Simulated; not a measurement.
**Geometry relaxation of C$_{2}$H$_{3}$ClSi**

The run: geometry relaxation of C$_{2}$H$_{3}$ClSi. Method and program: RKS PBE0-D4/def2-TZVP.

Figures and captions count atoms from 1; the log counts them from 0 in places.

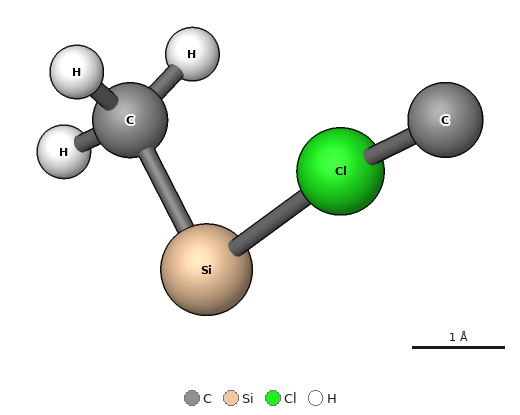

**Figure 1.** The structure as given in the input (ball-and-stick view, seen at a tilt).

Key numbers:

- outcome: converged
- total energy: −22506.9029 eV
- mean-field energy: −22506.7599 eV
- dispersion energy: −0.1431 eV
- SCF solution under orbital rotations: stable
- largest force (length of the vector) at the end: 0.005 eV/Å
- dipole moment: 2.75 D
- hardware: 2 threads of Intel Xeon @ 2.50GHz, 11 GiB of memory available, shared host
- wall time: 2.2 min (CPU time 4.3 min)
- peak memory: 0.42 GiB

Input:
```yaml
crystal:
  periodic: [false, false, false]
  atoms:
    - {symbol: C, position_ang: [-0.484345, 0.993864, -0.313574]}
    - {symbol: Si, position_ang: [-1.248750, -0.756308, -0.054488]}
    - {symbol: C, position_ang: [2.117978, -2.634862, 0.985159]}
    - {symbol: Cl, position_ang: [0.775382, -1.729466, 0.540988]}
    - {symbol: H, position_ang: [-1.349852, 1.599218, -0.670840]}
    - {symbol: H, position_ang: [-0.107903, 1.477179, 0.611921]}
    - {symbol: H, position_ang: [0.297490, 1.050372, -1.099155]}
basis:
  gaussian: {orbitals: def2-TZVP}
hamiltonian: {xc: pbe0, dispersion: d4}
relax: {f_tol: 0.005, max_steps: 200}
```

Launched with:
```bash
dft run in.yaml --threads 2 --pin off --events-out ev --progress --plain --max-ram 4352MiB
```

What the program printed:
```
Functional definition: PBE0
  name "PBE0"
  cite "Adamo & Barone, J. Chem. Phys. 110, 6158 (1999) doi:10.1063/1.478522"
  cite "Perdew, Burke & Ernzerhof, Phys. Rev. Lett. 77, 3865 (1996) doi:10.1103/PhysRevLett.77.3865"
  parent pbe
  parameter a = 0.25
  parameter kappa = 0.804
  parameter beta = 0.06672455060314922
  exchange = (1 - a)*pbe_x(kappa = kappa, mu = beta*pi^2/3) + a*exact_x
  correlation = pbe_c(beta = beta)
1028 factors; their error is unknown
mean field evaluation 1: about -22498.4188 eV, gradient 5.7e1 eV
mean field evaluation 2: about -22463.0945 eV, gradient 1.1e2 eV
mean field evaluation 4: about -22504.9913 eV, gradient 2.1e1 eV
mean field evaluation 8: about -22506.6137 eV, gradient 6.8e-1 eV
mean field evaluation 16: about -22506.6836 eV, gradient 2.5e-3 eV
mean field evaluation 32: about -22505.8240 eV, gradient 9.9e0 eV
mean field -22506.68356072 eV, -827.1053652783 hartree, gradient 6.1e-6 eV, S^2 0.000000; 2 other end points of the search recorded, 0 dependent functions left out
the calculation of the forces begins
reference -22506.68359027 eV, -827.1053663643 hartree; 23, 23 occupied and 131, 131 virtual orbitals, 1028 factors
relax step   1: F+E_penalty+E_count = -22506.81867187 eV  Δ(F+E_penalty+E_count) = +0.000e0 eV  max|allowed force component| = 7.245e-1 eV/Å  Δτ_max = 0.0000 Å  (92 SCF iters, accepted)
these checks for a lower state are left out or cut short: starts, cluster_reference, orbital_swaps, neighbouring_geometries, increment
1028 factors; their error is unknown
mean field -22506.73194933 eV, -827.1071435269 hartree, gradient 2.7e-5 eV, S^2 0.000000; 0 other end points of the search recorded, 0 dependent functions left out
[... from here on the field's lines of each further geometry are left out, up to the last ...]
relax step   2: F+E_penalty+E_count = -22506.86837394 eV  Δ(F+E_penalty+E_count) = -4.970e-2 eV  max|allowed force component| = 4.470e-1 eV/Å  Δτ_max = 0.0628 Å  (41 SCF iters, accepted)
relax step   3: F+E_penalty+E_count = -22506.89082483 eV  Δ(F+E_penalty+E_count) = -2.245e-2 eV  max|allowed force component| = 1.870e-1 eV/Å  Δτ_max = 0.1022 Å  (41 SCF iters, accepted)
relax step   4: F+E_penalty+E_count = -22506.89161051 eV  Δ(F+E_penalty+E_count) = -7.857e-4 eV  max|allowed force component| = 1.258e-1 eV/Å  Δτ_max = 0.0237 Å  (44 SCF iters, accepted)
relax step   5: F+E_penalty+E_count = -22506.89302740 eV  Δ(F+E_penalty+E_count) = -1.417e-3 eV  max|allowed force component| = 4.020e-2 eV/Å  Δτ_max = 0.0282 Å  (41 SCF iters, accepted)
relax step   6: F+E_penalty+E_count = -22506.89363315 eV  Δ(F+E_penalty+E_count) = -6.058e-4 eV  max|allowed force component| = 3.176e-2 eV/Å  Δτ_max = 0.0220 Å  (42 SCF iters, accepted)
relax step   7: F+E_penalty+E_count = -22506.89491078 eV  Δ(F+E_penalty+E_count) = -1.278e-3 eV  max|allowed force component| = 1.849e-1 eV/Å  Δτ_max = 0.1129 Å  (49 SCF iters, accepted)
relax step   8: F+E_penalty+E_count = -22506.89683683 eV  Δ(F+E_penalty+E_count) = -1.926e-3 eV  max|allowed force component| = 8.884e-2 eV/Å  Δτ_max = 0.0201 Å  (42 SCF iters, accepted)
relax step   9: F+E_penalty+E_count = -22506.89914171 eV  Δ(F+E_penalty+E_count) = -2.305e-3 eV  max|allowed force component| = 3.696e-2 eV/Å  Δτ_max = 0.0819 Å  (41 SCF iters, accepted)
relax step  10: F+E_penalty+E_count = -22506.89897616 eV  Δ(F+E_penalty+E_count) = +1.655e-4 eV  max|allowed force component| = 3.579e-2 eV/Å  Δτ_max = 0.0243 Å  (43 SCF iters, rejected (line search))
relax step  11: F+E_penalty+E_count = -22506.89952429 eV  Δ(F+E_penalty+E_count) = -3.826e-4 eV  max|allowed force component| = 1.694e-2 eV/Å  Δτ_max = 0.0118 Å  (41 SCF iters, accepted)
relax step  12: F+E_penalty+E_count = -22506.90126026 eV  Δ(F+E_penalty+E_count) = -1.736e-3 eV  max|allowed force component| = 2.931e-2 eV/Å  Δτ_max = 0.0985 Å  (44 SCF iters, accepted)
relax step  13: F+E_penalty+E_count = -22506.90105110 eV  Δ(F+E_penalty+E_count) = +2.092e-4 eV  max|allowed force component| = 2.264e-1 eV/Å  Δτ_max = 0.1423 Å  (64 SCF iters, rejected (line search))
relax step  14: F+E_penalty+E_count = -22506.90141065 eV  Δ(F+E_penalty+E_count) = -1.504e-4 eV  max|allowed force component| = 1.085e-1 eV/Å  Δτ_max = 0.0619 Å  (46 SCF iters, accepted)
relax step  15: F+E_penalty+E_count = -22506.90118245 eV  Δ(F+E_penalty+E_count) = +2.282e-4 eV  max|allowed force component| = 1.548e-1 eV/Å  Δτ_max = 0.0260 Å  (45 SCF iters, rejected (line search))
relax step  16: F+E_penalty+E_count = -22506.90231236 eV  Δ(F+E_penalty+E_count) = -9.017e-4 eV  max|allowed force component| = 1.739e-2 eV/Å  Δτ_max = 0.0128 Å  (47 SCF iters, accepted)
relax step  17: F+E_penalty+E_count = -22506.90261964 eV  Δ(F+E_penalty+E_count) = -3.073e-4 eV  max|allowed force component| = 7.784e-3 eV/Å  Δτ_max = 0.0375 Å  (60 SCF iters, accepted)
relax step  18: F+E_penalty+E_count = -22506.90283508 eV  Δ(F+E_penalty+E_count) = -2.154e-4 eV  max|allowed force component| = 3.002e-2 eV/Å  Δτ_max = 0.0549 Å  (57 SCF iters, accepted)
the calculation of the forces begins
reference -22506.75987254 eV, -827.1081696859 hartree; 23, 23 occupied and 131, 131 virtual orbitals, 1028 factors
relax step  19: F+E_penalty+E_count = -22506.90289628 eV  Δ(F+E_penalty+E_count) = -6.119e-5 eV  max|allowed force component| = 4.224e-3 eV/Å  Δτ_max = 0.0071 Å  (58 SCF iters, accepted)
1028 factors; their error is unknown
mean field evaluation 192: about -22498.6943 eV, gradient 5.8e1 eV
mean field evaluation 224: about -22506.4766 eV, gradient 4.8e0 eV
```

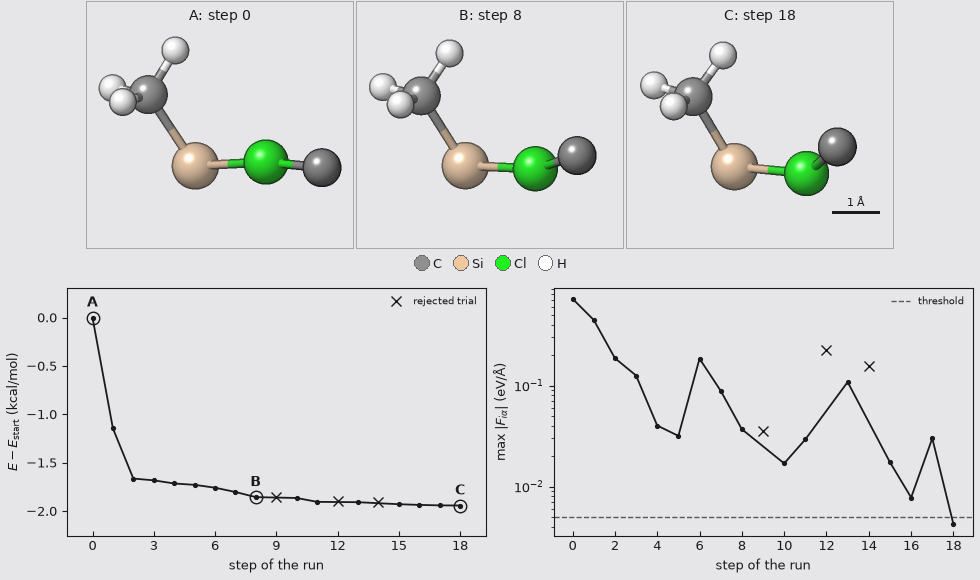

**Figure 2.** Frames of the relaxation (ball-and-stick view, seen at a tilt) above the curves, on which the letters mark them (the first geometry is step 0 here and step 1 in the log).

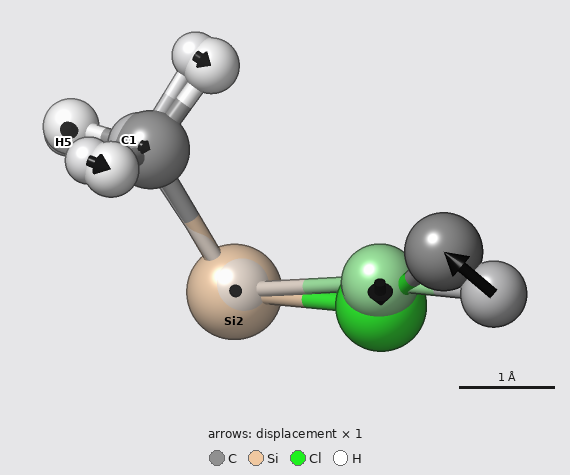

**Figure 3.** Start (faint) and end (solid) with the displacements as black arrows, at true length (ball-and-stick view, seen at a tilt). The two geometries are laid on each other by the best rigid fit. Over 18 geometry steps the energy falls by 1.94 kcal/mol. The largest force component goes from 0.72 to 0.0042 eV/Å. The line search rejected the trial steps at points 9, 12, 14 (counted from 0) and went back. C3 moves most after the best rigid fit: 0.69 Å. Largest moves by element: C 0.69 Å, Cl 0.36 Å, H 0.27 Å, Si 0.10 Å. Distances before and after: Si2–Cl4 2.324 → 2.219 Å, C1–Si2 1.927 → 1.896 Å, C1–H5 1.115 → 1.096 Å, C1–H6 1.110 → 1.094 Å. Among the angles that change: Si2–Cl4–C3 172.0° → 149.6°, Si2–C1–H5 103.2° → 106.7°. (Atoms are counted from 1 in the order of the input.)

```
mean field -22506.75984405 eV, -827.1081686392 hartree, gradient 2.2e-5 eV, S^2 0.000000; 3 other end points of the search recorded, 0 dependent functions left out
the calculation of the forces begins
reference -22506.75987254 eV, -827.1081696859 hartree; 23, 23 occupied and 131, 131 virtual orbitals, 1028 factors
Total energy: -22506.90292476 eV, -827.1134267582 hartree
Atom 0 at    -0.423994     0.891993    -0.284464 Å, force     0.004224    -0.000630     0.001646 eV/Å
Atom 1 at    -1.332960    -0.762038    -0.101737 Å, force    -0.003272    -0.003543     0.000214 eV/Å
Atom 2 at     2.090934    -1.955980     0.858933 Å, force     0.001003     0.000219     0.000414 eV/Å
Atom 3 at     0.461029    -1.911059     0.519122 Å, force    -0.001264     0.003193    -0.001368 eV/Å
Atom 4 at    -1.170828     1.629168    -0.601327 Å, force    -0.001490     0.001369    -0.001056 eV/Å
Atom 5 at     0.013927     1.243234     0.654565 Å, force     0.000594    -0.000310     0.000393 eV/Å
Atom 6 at     0.361893     0.864678    -1.045082 Å, force     0.000206    -0.000296    -0.000243 eV/Å
Dipole moment:    -0.417004     0.355152    -0.163668 e Å
```

Trajectory as extended XYZ (Å, eV, eV/Å), 19 frames, from step=1 to step=19:
```
7
Properties=species:S:1:pos:R:3:forces:R:3 step=1 energy=-22506.81867
C    -0.4843    0.9939   -0.3136   -0.0590   0.1681  -0.0667
Si   -1.2488   -0.7563   -0.0545    0.7245   0.2112   0.0877
C     2.1180   -2.6349    0.9852   -0.6270   0.4538  -0.2145
Cl    0.7754   -1.7295    0.5410    0.1413  -0.2427   0.0785
H    -1.3499    1.5992   -0.6708    0.3903  -0.2305   0.1559
H    -0.1079    1.4772    0.6119   -0.1847  -0.2851  -0.4436
H     0.2975    1.0504   -1.0992   -0.3853  -0.0749   0.4028
7
Properties=species:S:1:pos:R:3:forces:R:3 step=2 energy=-22506.86837
C    -0.4825    0.9829   -0.3123   -0.0553   0.0352  -0.0234
Si   -1.2356   -0.7533   -0.0549    0.3850   0.0197   0.0668
C     2.1069   -2.5744    0.9723   -0.4470   0.3103  -0.1500
Cl    0.7419   -1.7220    0.5334    0.1313  -0.1672   0.0595
H    -1.3265    1.6028   -0.6628    0.1477  -0.1045   0.0630
H    -0.1000    1.4408    0.6089   -0.0528  -0.0767  -0.1287
H     0.2958    1.0232   -1.0846   -0.1089  -0.0169   0.1127
7
Properties=species:S:1:pos:R:3:forces:R:3 step=3 energy=-22506.89082
C    -0.4673    0.9613   -0.3054    0.0279   0.0336  -0.0009
Si   -1.2197   -0.7637   -0.0514   -0.0989  -0.0024  -0.0181
C     2.0768   -2.4800    0.9478   -0.1043   0.0800  -0.0359
Cl    0.6862   -1.7075    0.5194    0.1870  -0.1382   0.0653
H    -1.3020    1.5829   -0.6502   -0.0211   0.0296  -0.0114
H    -0.0823    1.4099    0.6138    0.0063  -0.0030  -0.0027
H     0.3083    0.9970   -1.0740    0.0031   0.0005   0.0037
7
Properties=species:S:1:pos:R:3:forces:R:3 step=4 energy=-22506.89161
C    -0.4694    0.9678   -0.3081    0.0523  -0.0049   0.0153
Si   -1.2126   -0.7627   -0.0558   -0.0749  -0.0235  -0.0097
C     2.0763   -2.4874    0.9550    0.1258  -0.0494   0.0356
Cl    0.6947   -1.7287    0.5259   -0.1015   0.0612  -0.0332
H    -1.3092    1.5875   -0.6455   -0.0186   0.0081  -0.0064
H    -0.0805    1.4145    0.6101    0.0088   0.0035  -0.0004
H     0.3007    1.0091   -1.0816    0.0082   0.0050  -0.0012
7
Properties=species:S:1:pos:R:3:forces:R:3 step=5 energy=-22506.89303
C    -0.4667    0.9598   -0.3059   -0.0068   0.0136  -0.0018
Si   -1.2325   -0.7639   -0.0597    0.0129  -0.0002   0.0006
C     2.0814   -2.4600    0.9509    0.0302   0.0025   0.0055
Cl    0.6832   -1.7215    0.5214   -0.0402  -0.0136  -0.0040
H    -1.2983    1.5918   -0.6434    0.0053   0.0028   0.0009
H    -0.0733    1.3992    0.6141   -0.0001  -0.0020   0.0003
H     0.3062    0.9946   -1.0773   -0.0014  -0.0031  -0.0015
7
Properties=species:S:1:pos:R:3:forces:R:3 step=6 energy=-22506.89363
C    -0.4655    0.9567   -0.3054   -0.0190   0.0058  -0.0014
Si   -1.2402   -0.7650   -0.0632    0.0226   0.0207  -0.0029
C     2.0862   -2.4385    0.9502    0.0041   0.0152  -0.0027
Cl    0.6716   -1.7275    0.5199   -0.0130  -0.0318   0.0059
H    -1.2919    1.5970   -0.6400    0.0054  -0.0036   0.0025
H    -0.0673    1.3893    0.6156   -0.0002  -0.0017   0.0028
H     0.3072    0.9880   -1.0770    0.0001  -0.0045  -0.0042
7
Properties=species:S:1:pos:R:3:forces:R:3 step=7 energy=-22506.89491
C    -0.4580    0.9430   -0.3029   -0.0709  -0.0255   0.0154
Si   -1.2745   -0.7666   -0.0834    0.0801   0.0917  -0.0066
C     2.1093   -2.3281    0.9466   -0.1849   0.0859  -0.0586
Cl    0.6116   -1.7696    0.5152    0.1638  -0.1128   0.0619
H    -1.2641    1.6183   -0.6200    0.0285  -0.0245   0.0114
H    -0.0358    1.3433    0.6231   -0.0145  -0.0107  -0.0166
H     0.3115    0.9596   -1.0786   -0.0020  -0.0042  -0.0068
7
Properties=species:S:1:pos:R:3:forces:R:3 step=8 energy=-22506.89684
C    -0.4559    0.9417   -0.3024   -0.0434  -0.0224   0.0120
Si   -1.2738   -0.7651   -0.0851    0.0412   0.0659  -0.0081
C     2.1091   -2.3084    0.9426   -0.0888   0.0458  -0.0294
Cl    0.6016   -1.7853    0.5179    0.0801  -0.0606   0.0319
H    -1.2613    1.6178   -0.6179    0.0192  -0.0191   0.0085
H    -0.0328    1.3405    0.6236   -0.0086  -0.0063  -0.0092
H     0.3131    0.9587   -1.0788    0.0003  -0.0034  -0.0056
7
Properties=species:S:1:pos:R:3:forces:R:3 step=9 energy=-22506.89914
C    -0.4473    0.9311   -0.2990   -0.0308  -0.0064   0.0005
Si   -1.2891   -0.7610   -0.0956    0.0370   0.0138   0.0061
C     2.1124   -2.2277    0.9291   -0.0299   0.0204  -0.0104
Cl    0.5640   -1.8218    0.5212    0.0089  -0.0215   0.0057
H    -1.2436    1.6205   -0.6078    0.0156  -0.0011   0.0028
H    -0.0169    1.3168    0.6291   -0.0024  -0.0044  -0.0045
H     0.3205    0.9421   -1.0770    0.0016  -0.0008  -0.0001
7
Properties=species:S:1:pos:R:3:forces:R:3 step=10 energy=-22506.89898 accepted=F
C    -0.4471    0.9301   -0.2980   -0.0252  -0.0047   0.0139
Si   -1.2899   -0.7604   -0.0887    0.0193   0.0100  -0.0126
C     2.1073   -2.2160    0.9432    0.0260   0.0026  -0.0062
Cl    0.5671   -1.8291    0.4982   -0.0358  -0.0042   0.0137
H    -1.2430    1.6209   -0.6040    0.0130  -0.0019  -0.0041
H    -0.0120    1.3151    0.6281    0.0040  -0.0024  -0.0010
H     0.3177    0.9394   -1.0789   -0.0012   0.0005  -0.0037
7
Properties=species:S:1:pos:R:3:forces:R:3 step=11 energy=-22506.89952
C    -0.4479    0.9308   -0.2989    0.0036  -0.0026   0.0007
Si   -1.2873   -0.7609   -0.0949   -0.0008   0.0024   0.0000
C     2.1128   -2.2165    0.9268    0.0066   0.0106  -0.0009
Cl    0.5588   -1.8324    0.5220   -0.0169  -0.0013  -0.0038
H    -1.2409    1.6231   -0.6083    0.0029  -0.0081   0.0040
H    -0.0165    1.3150    0.6292    0.0004   0.0004   0.0009
H     0.3210    0.9408   -1.0760    0.0042  -0.0013  -0.0010
7
Properties=species:S:1:pos:R:3:forces:R:3 step=12 energy=-22506.90126
C    -0.4381    0.9157   -0.2937    0.0037   0.0265  -0.0138
Si   -1.3067   -0.7587   -0.1003    0.0107  -0.0293   0.0077
C     2.1103   -2.1196    0.9086   -0.0292   0.0147  -0.0106
Cl    0.5188   -1.8660    0.5182    0.0108  -0.0074   0.0055
H    -1.2168    1.6244   -0.6008   -0.0017   0.0078  -0.0031
H    -0.0009    1.2877    0.6366    0.0051  -0.0037   0.0136
H     0.3335    0.9165   -1.0686    0.0007  -0.0087   0.0006
7
Properties=species:S:1:pos:R:3:forces:R:3 step=13 energy=-22506.90105 accepted=F
C    -0.4263    0.8956   -0.2856   -0.0301   0.0317  -0.0315
Si   -1.3337   -0.7588   -0.1049    0.0576  -0.0230   0.0168
C     2.1035   -1.9818    0.8738   -0.2264   0.0196  -0.0523
Cl    0.4655   -1.9073    0.5159    0.1830  -0.0078   0.0412
H    -1.1791    1.6300   -0.5981    0.0222  -0.0067   0.0094
H     0.0155    1.2481    0.6508   -0.0001  -0.0049   0.0076
H     0.3546    0.8742   -1.0519   -0.0063  -0.0089   0.0088
7
Properties=species:S:1:pos:R:3:forces:R:3 step=14 energy=-22506.90141
C    -0.4324    0.9141   -0.2917   -0.0080  -0.1085   0.0381
Si   -1.3095   -0.7618   -0.1008   -0.0285   0.0437  -0.0129
C     2.1021   -2.0613    0.8896    0.0751  -0.0034   0.0172
Cl    0.4963   -1.8876    0.5220   -0.0532   0.0138  -0.0164
H    -1.2055    1.6275   -0.6024    0.0347   0.0060   0.0121
H     0.0055    1.2713    0.6459   -0.0159   0.0178  -0.0498
H     0.3436    0.8978   -1.0625   -0.0042   0.0305   0.0116
7
Properties=species:S:1:pos:R:3:forces:R:3 step=15 energy=-22506.90118 accepted=F
C    -0.4306    0.9043   -0.2890   -0.0227  -0.0385   0.0088
Si   -1.3176   -0.7725   -0.0990    0.0255   0.1548  -0.0284
C     2.0993   -2.0363    0.8829    0.0246   0.0014   0.0049
Cl    0.4854   -1.8957    0.5199    0.0151  -0.0117   0.0050
H    -1.1938    1.6277   -0.6011   -0.0137  -0.0257   0.0047
H     0.0085    1.2729    0.6433   -0.0181  -0.0398   0.0032
H     0.3488    0.8996   -1.0570   -0.0106  -0.0405   0.0018
7
Properties=species:S:1:pos:R:3:forces:R:3 step=16 energy=-22506.90231
C    -0.4322    0.9069   -0.2902   -0.0051  -0.0152   0.0052
Si   -1.3168   -0.7621   -0.1013   -0.0054   0.0174  -0.0045
C     2.1033   -2.0487    0.8874   -0.0009   0.0066  -0.0017
Cl    0.4920   -1.8863    0.5192    0.0065  -0.0065   0.0024
H    -1.1976    1.6282   -0.6008    0.0060  -0.0023   0.0011
H     0.0058    1.2678    0.6450   -0.0004  -0.0014  -0.0070
H     0.3455    0.8943   -1.0593   -0.0008   0.0014   0.0045
7
Properties=species:S:1:pos:R:3:forces:R:3 step=17 energy=-22506.90262
C    -0.4296    0.9013   -0.2875    0.0057  -0.0037  -0.0042
Si   -1.3234   -0.7615   -0.1013   -0.0057   0.0020   0.0034
C     2.1016   -2.0161    0.8690   -0.0078   0.0060   0.0006
Cl    0.4790   -1.8946    0.5253    0.0077  -0.0035  -0.0039
H    -1.1862    1.6280   -0.6062   -0.0023   0.0005   0.0029
H     0.0036    1.2611    0.6503   -0.0004  -0.0001  -0.0017
H     0.3550    0.8818   -1.0495    0.0028  -0.0012   0.0030
7
Properties=species:S:1:pos:R:3:forces:R:3 step=18 energy=-22506.90284
C    -0.4242    0.8925   -0.2848   -0.0133  -0.0049   0.0051
Si   -1.3347   -0.7618   -0.1011    0.0165   0.0077   0.0005
C     2.0932   -1.9626    0.8601   -0.0300   0.0030  -0.0070
Cl    0.4631   -1.9052    0.5178    0.0255  -0.0082   0.0076
H    -1.1721    1.6287   -0.6022    0.0095   0.0014  -0.0041
H     0.0122    1.2443    0.6548   -0.0004  -0.0024  -0.0046
H     0.3626    0.8641   -1.0446   -0.0077   0.0034   0.0025
7
Properties=species:S:1:pos:R:3:forces:R:3 step=19 energy=-22506.90290
C    -0.4240    0.8920   -0.2845    0.0042  -0.0006   0.0016
Si   -1.3330   -0.7620   -0.1017   -0.0033  -0.0035   0.0002
C     2.0909   -1.9560    0.8589    0.0010   0.0002   0.0004
Cl    0.4610   -1.9111    0.5191   -0.0013   0.0032  -0.0014
H    -1.1708    1.6292   -0.6013   -0.0015   0.0014  -0.0011
H     0.0139    1.2432    0.6546    0.0006  -0.0003   0.0004
H     0.3619    0.8647   -1.0451    0.0002  -0.0003  -0.0002
```

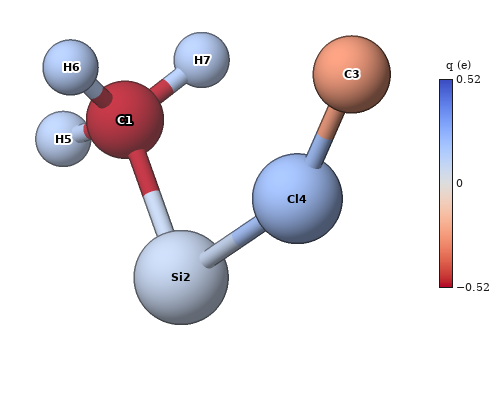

**Figure 4.** Mulliken charges, as the colour of each atom (ball-and-stick view, seen at a tilt; atoms are numbered from 1 in the order of the input). By element: C −0.50 to −0.25, Si +0.09, Cl +0.19 and H +0.14 to +0.16 e.
